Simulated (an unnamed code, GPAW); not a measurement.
**WSeS (model structure) sheet: optical absorption**

Aim: how much light one layer of WSeS (model structure) absorbs, and at which energies. The structure is a model built here, which may or may not match a known phase. The cell is first relaxed with the unnamed code.

Method: DFT, PBE, plane-wave PAW (GPAW data sets), scalar-relativistic, RPA, optical limit, in GPAW 26.7.0.

## 1. Set-up

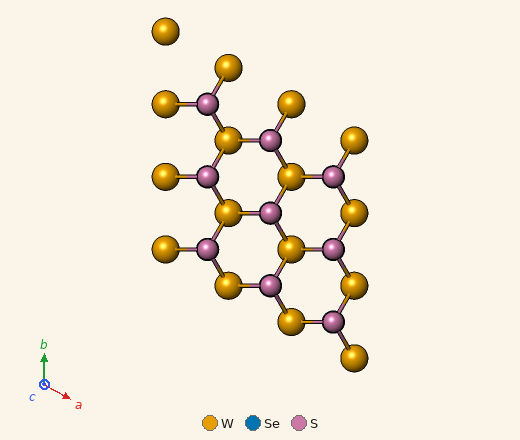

The cell as given, from above (tungsten orange, selenium blue, sulfur pink). 3×3×1 cells are drawn. Bonds to atoms that aren't drawn are left out. Some periodic images of atoms are drawn too.

The cell holds 3 atoms: 1 W, 1 Se and 1 S. Cell: a = 3.314 Å, b = 3.314 Å, c = 30.335 Å, α = 90.0°, β = 90.0°, γ = 120.0°. All Mo replaced by W in a single layer of MoSeS. Vacuum lies along c. The height across the vacuum is the one that the program set for its solve, not the one typed.

## 2. Relaxation

Spectra hang on bond lengths, so the cell is first brought to its minimum.

This step: DFT, PBE, plane-wave PAW, default files, scalar-relativistic, relaxation (unnamed code).

Input file input.yaml:

```yaml
crystal:
  lattice:
    - [3.3143003349, 2.9e-09, 0.0]
    - [-1.6571501699, 2.8702682843, 0.0]
    - [0.0, 0.0, 19.20653151]
  atoms:
    - { symbol: W, position: [0.0, 0.0, 0.50454978] }
    - { symbol: Se, position: [0.6666666667, 0.3333333333, 0.41493916] }
    - { symbol: S, position: [0.6666666667, 0.3333333333, 0.58506084] }
  periodic: [true, true, false]
kpoints:
  mp_grid: { grid: [8, 8, 1] }
scf:
  occupations: { method: fermi_dirac, width: 0.05 }
hamiltonian:
  xc: pbe
output:
  forces: true
  stress: true
relax:
  f_tol: 0.02
  max_steps: 50
  cell: {}
```

Launch:

```bash
dft run input.yaml --threads 1 --pin off --max-ram 4096MiB --backend cpu --events-out ev --progress --plain --runs-dir out
```

Numbers of over 12 decimals in the logs are rounded to 6 here.

The log of the run:

```text
Warning: crystal.periodic: the lattice vector that does not repeat stood 0.000° off the slab's normal, 19.207 Å along it as the deck builds it. The run solves the slab on a vector along the normal, 30.335 Å long, with every atom where it was (on the deck's vector they left 15.94 Å outside them, and the widest stretch free of ions among them is 1.72 Å). A fractional position that the run reports is one of the run's ce [...]
crystal.periodic: the lattice vector that does not repeat stood 0.000° off the slab's normal, 19.207 Å along it as the deck builds it. The run solves the slab on a vector along the normal, 30.335 Å long, with every atom where it was (on the deck's vector they left 15.94 Å outside them, and the widest stretch free of ions among them is 1.72 Å). A fractional position that the run reports is one of the run's cell, which [...]
Engine: dft, aarch64-unknown-linux-gnu
Pseudopotentials: kind: paw
Pseudopotential: W, paw, valence charge 14, recommended cutoff 420 eV (normal), W.paw
Pseudopotential: Se, paw, valence charge 16, recommended cutoff 420 eV (normal), Se.paw
Pseudopotential: S, paw, valence charge 6, recommended cutoff 420 eV (normal), S.paw
Functional definition: PBE
  parameter kappa = 0.804
  parameter beta = 0.066725
  exchange = pbe_x(kappa = kappa, mu = beta*pi^2/3)
  correlation = pbe_c(beta = beta)
Crystal: 3 atoms, lattice volume = 288.574 Å³
Basis set: ecut = 420 eV, 5741 PW (Γ), exchange–correlation on 48×48×432 points (8 copies of the dense FFT grid, shifted against one another)
Bands: 22, of which v1, the nominal top of the filled ones, is band 18 counted from 1 (17 counted from 0)
Symmetry: 6 space group operations
Space group: P3m1 (ITA 156), of the structure as read, at distance tolerance 6.6e-5 Å
k-points: 10 of 64 (time reversal used)
Non-local potential: W, projectors of the file, l = 0: 3, l = 1: 2, l = 2: 2, l = 3: 1
Non-local potential: Se, projectors of the file, l = 0: 2, l = 1: 2, l = 2: 3, l = 3: 1
Non-local potential: S, projectors of the file, l = 0: 2, l = 1: 2, l = 2: 2
PAW form: soft (Blöchl's): semilocal exchange-correlation on the pseudo side does not see the compensation charge
PAW one-centre angular grid: W, 590 points (default); XC on 64 Gauss nodes
PAW one-centre angular grid: Se, 590 points (default); XC on 64 Gauss nodes
PAW one-centre angular grid: S, 110 points (default); XC on 64 Gauss nodes
Initial density: superposition of atomic densities (neutral atoms: chi_scale 0, normalization atom), corrected by the library's trained network
Initial wavefunctions: pseudopotential atomic-orbital guess
Functional: x = pbe(κ = 0.804, μ = 0.219515), c = pbe(β = 0.066725)
SCF iter   1: F=—  HF=-16757.967285 eV  |F-HF|=—  |Δ(HF+E_count)|=         —  Δρ=2.45e-3  dr2=7.68e-2  ethr=1.77e-3  ⟨swp⟩=12.8  Hψ=1664  notcnv=0
preconditioner: auto → Resta (q_TF=auto, 1.929 Å⁻¹)  ε∞=2.3  [insulator: Δε(μ)=1.672 eV  Ē_g=8.144 eV  σ=0.050 eV  W_gap=1.00  n_scr=18 (ndim 8)  ℏωp=9.3 eV  f_vac=0.768  D(μ)=0.00/eV (n_scr^D=0)  ε∞_Penn≈2.3  vacuum switching on, ρ_ref=4.8e-3 e/Å³]
SCF iter   2: F=—  HF=-16757.983524 eV  |F-HF|=—  |Δ(HF+E_count)|=   1.62e-2  Δρ=2.54e-3  dr2=1.76e-1  ethr=2.13e-4  ⟨swp⟩=4.5  Hψ=575  notcnv=0  recentre
SCF iter   3: F=—  HF=-16757.966868 eV  |F-HF|=—  |Δ(HF+E_count)|=   1.67e-2  Δρ=1.36e-3  dr2=6.17e-3  ethr=2.13e-4  ⟨swp⟩=3.5  Hψ=348  notcnv=0
SCF iter   4: F=—  HF=-16757.970309 eV  |F-HF|=—  |Δ(HF+E_count)|=   3.44e-3  Δρ=4.94e-4  dr2=1.36e-3  ethr=1.71e-5  ⟨swp⟩=3.3  Hψ=430  notcnv=0
SCF iter   5: F=—  HF=-16757.970379 eV  |F-HF|=—  |Δ(HF+E_count)|=   7.02e-5  Δρ=1.19e-4  dr2=4.37e-5  ethr=3.78e-6  ⟨swp⟩=3.1  Hψ=377  notcnv=0
SCF iter   6: F=—  HF=-16757.970378 eV  |F-HF|=—  |Δ(HF+E_count)|=   1.36e-6  Δρ=5.50e-5  dr2=7.57e-6  ethr=1.21e-7  ⟨swp⟩=3.2  Hψ=489  notcnv=0
SCF iter   7: F=—  HF=-16757.970382 eV  |F-HF|=—  |Δ(HF+E_count)|=   4.17e-6  Δρ=2.04e-5  dr2=1.04e-6  ethr=2.10e-8  ⟨swp⟩=2.7  Hψ=360  notcnv=0
SCF iter   8: F=-16757.970383 eV  HF=-16757.970383 eV  |F-HF|=1.30e-7  |Δ(HF+E_count)|=   1.16e-6  Δρ=5.68e-6  dr2=9.61e-8  ethr=2.78e-10  ⟨swp⟩=6.2  Hψ=1331  notcnv=0
SCF 1 converged in 8 iterations: F = -16757.970383 eV  dr2 = 9.61e-8
  greatest PAW one-centre occupation: 1.000 electrons in one spin orbital (limit 2), on the Se atom at site 1 (counted from 0), in its partial waves of l = 2
relax step   1: F+E_penalty+E_count = -16757.97038337 eV  Δ(F+E_penalty+E_count) = +0.000e0 eV  max|allowed force component| = 5.396e-1 eV/Å  Δτ_max = 0.0000 Å  P = -3.785 N/m  Ω = 288.574 Å³  fix = [c, alpha, beta]  reactions: c -0.000 N/m  (8 SCF iters, dr2 threshold 1.00e-7 eV, accepted)
Crystal: 3 atoms, lattice volume = 275.599 Å³
Basis set: ecut = 420 eV, 5477 PW (Γ), exchange–correlation on 48×48×432 points (8 copies of the dense FFT grid, shifted against one another)
Initial density: handed on by an earlier stage of this run
Initial wavefunctions: those handed on with the density
iter 1 solved again at ethr=1.56e-4 eV; its pass at ethr=3.10e-3 eV (dr2=5.63e-2 eV) is discarded
SCF iter   1: F=—  HF=-16758.012225 eV  |F-HF|=—  |Δ(HF+E_count)|=         —  Δρ=2.32e-3  dr2=5.81e-2  ethr=1.56e-4  ⟨swp⟩=2.7  Hψ=1925  notcnv=0
preconditioner: auto → Resta (q_TF=auto, 1.943 Å⁻¹)  ε∞=2.2  [insulator: Δε(μ)=1.924 eV  Ē_g=8.525 eV  σ=0.050 eV  W_gap=1.00  n_scr=18 (ndim 8)  ℏωp=9.5 eV  f_vac=0.769  D(μ)=0.00/eV (n_scr^D=0)  ε∞_Penn≈2.2  vacuum switching on, ρ_ref=5.3e-3 e/Å³]
SCF iter   2: F=—  HF=-16758.009348 eV  |F-HF|=—  |Δ(HF+E_count)|=   2.88e-3  Δρ=2.16e-3  dr2=4.15e-2  ethr=1.56e-4  ⟨swp⟩=3.1  Hψ=394  notcnv=0
SCF iter   3: F=—  HF=-16758.003243 eV  |F-HF|=—  |Δ(HF+E_count)|=   6.11e-3  Δρ=5.72e-4  dr2=1.43e-3  ethr=1.15e-4  ⟨swp⟩=2.2  Hψ=311  notcnv=0
SCF iter   4: F=—  HF=-16758.003538 eV  |F-HF|=—  |Δ(HF+E_count)|=   2.95e-4  Δρ=3.63e-4  dr2=1.63e-3  ethr=3.97e-6  ⟨swp⟩=3.6  Hψ=479  notcnv=0
SCF iter   5: F=—  HF=-16758.003395 eV  |F-HF|=—  |Δ(HF+E_count)|=   1.43e-4  Δρ=1.22e-4  dr2=7.54e-5  ethr=3.97e-6  ⟨swp⟩=2.0  Hψ=255  notcnv=0
SCF iter   6: F=—  HF=-16758.003413 eV  |F-HF|=—  |Δ(HF+E_count)|=   1.78e-5  Δρ=6.18e-5  dr2=3.40e-5  ethr=2.10e-7  ⟨swp⟩=3.1  Hψ=489  notcnv=0
SCF iter   7: F=—  HF=-16758.003408 eV  |F-HF|=—  |Δ(HF+E_count)|=   4.78e-6  Δρ=1.58e-5  dr2=1.51e-6  ethr=9.44e-8  ⟨swp⟩=3.0  Hψ=402  notcnv=0
SCF iter   8: F=-16758.003408 eV  HF=-16758.003408 eV  |F-HF|=9.27e-9  |Δ(HF+E_count)|=   7.08e-8  Δρ=2.82e-6  dr2=2.42e-8  ethr=8.33e-10  ⟨swp⟩=8.5  Hψ=1122  notcnv=0
SCF 2 converged in 8 iterations: F = -16758.003408 eV  dr2 = 2.42e-8
relax step   2: F+E_penalty+E_count = -16758.00340811 eV  Δ(F+E_penalty+E_count) = -3.302e-2 eV  max|allowed force component| = 6.639e-1 eV/Å  Δτ_max = 0.0324 Å  P = +1.618 N/m  Ω = 275.599 Å³  energy of the carried Pulay correction = +4.244e-4 eV  fix = [c, alpha, beta]  reactions: c +0.000 N/m  (8 SCF iters, dr2 threshold 3.00e-7 eV, accepted)
Crystal: 3 atoms, lattice volume = 276.872 Å³
Basis set: ecut = 420 eV, 5513 PW (Γ), exchange–correlation on 48×48×432 points (8 copies of the dense FFT grid, shifted against one another)
iter 1 solved again at ethr=2.29e-5 eV; its pass at ethr=3.10e-3 eV (dr2=8.25e-3 eV) is discarded
SCF iter   1: F=—  HF=-16758.018782 eV  |F-HF|=—  |Δ(HF+E_count)|=         —  Δρ=1.21e-3  dr2=7.39e-3  ethr=2.29e-5  ⟨swp⟩=3.0  Hψ=1632  notcnv=0
preconditioner: auto → Resta (q_TF=auto, 1.942 Å⁻¹)  ε∞=2.3  [insulator: Δε(μ)=2.012 eV  Ē_g=8.437 eV  σ=0.050 eV  W_gap=1.00  n_scr=18 (ndim 8)  ℏωp=9.5 eV  f_vac=0.767  D(μ)=0.00/eV (n_scr^D=0)  ε∞_Penn≈2.3  vacuum switching on, ρ_ref=5.2e-3 e/Å³]
SCF iter   2: F=—  HF=-16758.018237 eV  |F-HF|=—  |Δ(HF+E_count)|=   5.45e-4  Δρ=7.96e-4  dr2=4.96e-3  ethr=2.05e-5  ⟨swp⟩=2.8  Hψ=405  notcnv=0
SCF iter   3: F=—  HF=-16758.017507 eV  |F-HF|=—  |Δ(HF+E_count)|=   7.29e-4  Δρ=3.66e-4  dr2=3.17e-4  ethr=1.38e-5  ⟨swp⟩=2.3  Hψ=307  notcnv=0
SCF iter   4: F=—  HF=-16758.017530 eV  |F-HF|=—  |Δ(HF+E_count)|=   2.29e-5  Δρ=1.39e-4  dr2=4.48e-4  ethr=8.79e-7  ⟨swp⟩=3.6  Hψ=457  notcnv=0
SCF iter   5: F=—  HF=-16758.017492 eV  |F-HF|=—  |Δ(HF+E_count)|=   3.88e-5  Δρ=4.95e-5  dr2=1.51e-5  ethr=8.79e-7  ⟨swp⟩=2.5  Hψ=264  notcnv=0
SCF iter   6: F=—  HF=-16758.017517 eV  |F-HF|=—  |Δ(HF+E_count)|=   2.56e-5  Δρ=1.47e-5  dr2=8.73e-7  ethr=4.21e-8  ⟨swp⟩=3.8  Hψ=422  notcnv=0
SCF iter   7: F=-16758.017517 eV  HF=-16758.017517 eV  |F-HF|=4.76e-8  |Δ(HF+E_count)|=   1.16e-7  Δρ=3.51e-6  dr2=5.03e-8  ethr=8.33e-10  ⟨swp⟩=7.9  Hψ=1064  notcnv=0
SCF 3 converged in 7 iterations: F = -16758.017517 eV  dr2 = 5.03e-8
relax step   3: F+E_penalty+E_count = -16758.01751729 eV  Δ(F+E_penalty+E_count) = -1.411e-2 eV  max|allowed force component| = 1.229e-1 eV/Å  Δτ_max = 0.0324 Å  P = +0.077 N/m  Ω = 276.872 Å³  energy of the carried Pulay correction = +3.818e-4 eV  fix = [c, alpha, beta]  reactions: c +0.000 N/m  (7 SCF iters, dr2 threshold 3.00e-7 eV, accepted)
[...]
relax step   4: F+E_penalty+E_count = -16758.01830923 eV  Δ(F+E_penalty+E_count) = -7.919e-4 eV  max|allowed force component| = 3.203e-2 eV/Å  Δτ_max = 0.0106 Å  P = -0.170 N/m  Ω = 278.630 Å³  energy of the carried Pulay correction = +3.235e-4 eV  fix = [c, alpha, beta]  reactions: c -0.000 N/m  (6 SCF iters, dr2 threshold 3.00e-7 eV, accepted)
[...]
relax step   5: F+E_penalty+E_count = -16758.01849745 eV  Δ(F+E_penalty+E_count) = -1.882e-4 eV  max|allowed force component| = 9.345e-3 eV/Å  Δτ_max = 0.0025 Å  P = -0.015 N/m  Ω = 277.994 Å³  energy of the carried Pulay correction = +3.445e-4 eV  fix = [c, alpha, beta]  reactions: c -0.000 N/m  (6 SCF iters, dr2 threshold 6.41e-8 eV, accepted)
Initial wavefunctions: pseudopotential atomic-orbital guess (no wavefunctions were taken with the density)
iter 1 solved again at ethr=1.27e-7 eV; its pass at ethr=3.10e-3 eV (dr2=4.56e-5 eV) is discarded
SCF iter   1: F=—  HF=-16758.018133 eV  |F-HF|=—  |Δ(HF+E_count)|=         —  Δρ=2.66e-5  dr2=2.92e-7  ethr=1.27e-7  ⟨swp⟩=6.7  Hψ=2843  notcnv=0
preconditioner: auto → Resta (q_TF=auto, 1.941 Å⁻¹)  ε∞=2.3  [insulator: Δε(μ)=1.984 eV  Ē_g=8.429 eV  σ=0.050 eV  W_gap=1.00  n_scr=18 (ndim 8)  ℏωp=9.4 eV  f_vac=0.768  D(μ)=0.00/eV (n_scr^D=0)  ε∞_Penn≈2.3  vacuum switching on, ρ_ref=5.2e-3 e/Å³]
SCF iter   2: F=—  HF=-16758.018149 eV  |F-HF|=—  |Δ(HF+E_count)|=   1.54e-5  Δρ=1.35e-5  dr2=7.67e-8  ethr=8.11e-10  ⟨swp⟩=3.9  Hψ=540  notcnv=0
SCF iter   3: F=—  HF=-16758.018149 eV  |F-HF|=—  |Δ(HF+E_count)|=   5.53e-8  Δρ=2.74e-6  dr2=6.11e-8  ethr=2.13e-10  ⟨swp⟩=3.0  Hψ=459  notcnv=0
SCF iter   4: F=—  HF=-16758.018149 eV  |F-HF|=—  |Δ(HF+E_count)|=   2.78e-9  Δρ=1.43e-6  dr2=2.15e-8  ethr=1.70e-10  ⟨swp⟩=3.0  Hψ=316  notcnv=0
SCF iter   5: F=—  HF=-16758.018149 eV  |F-HF|=—  |Δ(HF+E_count)|=  7.60e-10  Δρ=6.27e-7  dr2=1.84e-9  ethr=5.97e-11  ⟨swp⟩=2.7  Hψ=319  notcnv=0
SCF iter   6: F=—  HF=-16758.018149 eV  |F-HF|=—  |Δ(HF+E_count)|=  1.82e-11  Δρ=2.59e-7  dr2=8.74e-11  ethr=5.10e-12  ⟨swp⟩=3.3  Hψ=358  notcnv=0
SCF iter   7: F=-16758.018149 eV  HF=-16758.018149 eV  |F-HF|=2.33e-10  |Δ(HF+E_count)|=  3.71e-10  Δρ=6.82e-8  dr2=6.89e-12  ethr=1.00e-12  ⟨swp⟩=9.9  Hψ=1655  notcnv=0
SCF 6 converged in 7 iterations: F = -16758.018149 eV  dr2 = 6.89e-12
relax step   6: F+E_penalty+E_count = -16758.01814875 eV  Δ(F+E_penalty+E_count) = +3.487e-4 eV  max|allowed force component| = 9.312e-3 eV/Å  Δτ_max = 0.0000 Å  P = -0.015 N/m  Ω = 277.994 Å³  fix = [c, alpha, beta]  reactions: c -0.000 N/m  stress off target by 1.47e-2 N/m on what of the cell is left free  SCF on the basis re-selected at this cell (its energy is not comparable with the rows above)  (7 SCF iters)
basis re-selected at this cell: Δ(F+E_penalty+E_count) = +3.487e-4 eV, ΔP = +0.000 N/m vs the last step (what re-selecting the basis moved, of the pressure what is left beyond the Pulay correction that the steps carried, after the strain that the cell walked since its last selection, with what the two solves' SCF thresholds leave and, on support functions, any second-order correction that the steps lacked; it is no m [...]
SCF converged after 7 iterations
Free energy (F): -16758.018149 eV
Harris-Foulkes:  -16758.018149 eV  (|F-HF|=2.33e-10)
Internal energy: -16758.018149 eV  (E = F + TS)
E sigma→0 (E₀):  -16758.018149 eV
Fermi energy:    -4.541500 eV
--- Per-component energies (eV) ---
  E_band       = -1142.337484
  E_kinetic    = 676.302913
  E_local      = -81199.244830  (includes V_loc(G=0)·N_el)
  E_nonlocal   = -566.418467
  E_hartree    = 40141.686774
  E_xc         = -468.641915
  E_vxc        = -424.942134  (∫ρ·V_xc dr)
  E_paw        = -11074.239188  (= ΣΔE_a)
  E_vpaw       = 88.592438  (= ΣTr[D̂ρ^β])
  E_aug_tail   = -0.000668  (compensation charges beyond the density's cutoff)
  E_ewald      = 35732.537231
  E_smearing   = -0.000000  (= −TS)
  E_closure    = -0.000000  (closes the sum)
  Σ components = -16758.018149   (vs F -16758.018149, Δ=0.00e0)
--- Forces (eV/Å), atoms counted from 1 ---
  atom   1  W      0.00000000    -0.00000000     0.00931196
  atom   2  Se    -0.00000000     0.00000000    -0.00593408
  atom   3  S     -0.00000000    -0.00000000    -0.00337881
  max |Σ_I F_I| component: 9.30e-7 eV/Å
--- 2D stress c σ (N/m, compression-positive) ---
       -0.014737       0.000000      -0.000000
        0.000000      -0.014737      -0.000000
       -0.000000      -0.000000      -0.000000
  P = ½ c Tr σ = -0.0147 N/m
--- Relaxed structure (5 steps of the walk, 5 accepted, 1 SCFs on fresh bases) ---
  F+E_penalty+E_count = -16758.01814875 eV   max|allowed force component| = 9.312e-3 eV/Å   (the final SCF, on the basis selected at the relaxed cell)
  cell:  # Å, volume = 277.9939 Å³
    - [3.252977, 2.811507345424304e-9, 0]
    - [-1.626489, 2.817161, 0]
    - [0, 0, 30.334895]
  atoms:
    - { symbol: W, position: [8.634745887473416e-17, -1.2339032204855822e-17, 0.319461] }
    - { symbol: Se, position: [0.666667, 0.333333, 0.263017] }
    - { symbol: S, position: [0.666667, 0.333333, 0.370127] }
```

Wall time 30 s (1 thread of Arm Neoverse V2, shared host); peak memory 0.44 GiB.

With the open boundary the program solves in a cell lengthened to 30.3 Å along the normal; volumes below are of that cell.

Step by step:

```tsv
step	energy less that of the first step (eV)	largest force component (eV/Å)	volume (Å³)
1	0.0000	0.5396	288.57
2	-0.0330	0.6639	275.60
3	-0.0471	0.1229	276.87
4	-0.0479	0.0320	278.63
5	-0.0481	0.0093	277.99
6*	-0.0478	0.0093	277.99
```

Relaxation steps marked * repeat the geometry before them on a plane-wave basis chosen anew for their cell, so energy and pressure can jump there.

The run keeps the 6 symmetry operations that it works with, so distortions that break them were not tested.

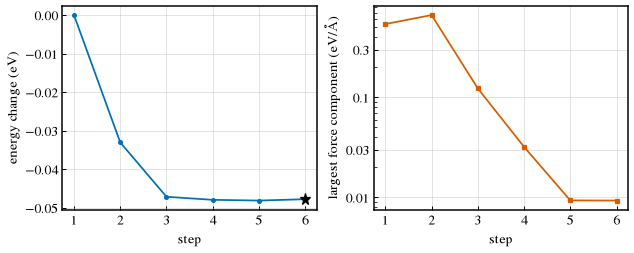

Energy and largest force along the relaxation. Stars mark steps on a basis chosen anew.

```tsv
cell as run	before	after	change
a (Å)	3.314	3.253	-1.9 %
b (Å)	3.314	3.253	-1.9 %
```

The relaxed structure:

```xyz
3
Lattice="3.2530 0.0000 0.0000 -1.6265 2.8172 0.0000 0.0000 0.0000 30.3349" Properties=species:S:1:pos:R:3
W     0.0000    0.0000    9.6908
Se    1.6265    0.9391    7.9786
S     1.6265    0.9391   11.2278
```

The relaxation ends with a largest force component of 0.0093 eV/Å.

[end of part 1 of 2]

[Machine, clock and banner lines and Python warnings are left out of the logs.]

[Logs are printed without paths, hosts, clocks, repeated set-up lines and the standing remarks that a program may print on its own settings, such as how far it seeks lower states.]

[Hosts, paths, dates, database ids (printed as entryN), source tags and the programs' standing remarks are cut or masked in the printed files.]
